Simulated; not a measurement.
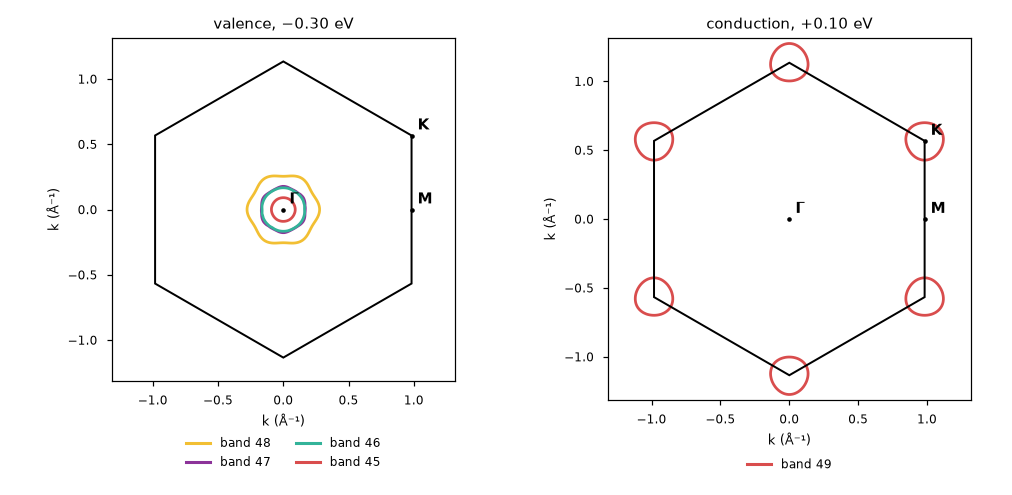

One free-standing HfIN layer cut from the bulk crystal (space group of the slab cell P-3m1): constant-energy contours at both band edges (energies from each edge).

All numbers here come from DFT PBE, scalar-relativistic, plane waves, PAW; levels and slopes on a dense k mesh at the converged density. No spin polarisation. The levels come from a k mesh of 54×54×1 points. Unrelaxed database geometry. The cell comes from a database of computed structures, not from a measurement.

Masses come from a second pass at points close to the extrema; at the energies drawn a band may no longer be parabolic.

Question: What kind of gap has this crystal, and what size does the calculation give?

Answer: The gap is indirect, 0.97 eV at this level of theory, which underestimates gaps and can reorder valleys that lie close.

Question: Give the valleys and their effective masses.

Answer: Valence band (extrema up to 0.30 eV from the edge): one maximum at Γ, two bands meeting there, with masses of 0.30 and 0.92 mₑ for the two bands, each the same along x and y. Band 48 forms the valence edge; band 47 meets it there, band 46 begins 0.14 eV lower (at Γ) and band 45 begins 0.14 eV lower (at Γ).
Conduction band (extrema up to 0.10 eV from the edge): two equivalent minima at K, mass 0.72 mₑ in all directions. Band 49 forms the conduction edge.

Spin-orbit coupling, left out here, can change the gap, its kind, the place of the band edges and the masses, since the compound holds Hf and I.

The run (self-consistency and the dense mesh) took 38 s on 2 threads of AMD EPYC 9B45 (Zen 5), with other jobs on the host, peak memory 1.7 GiB.
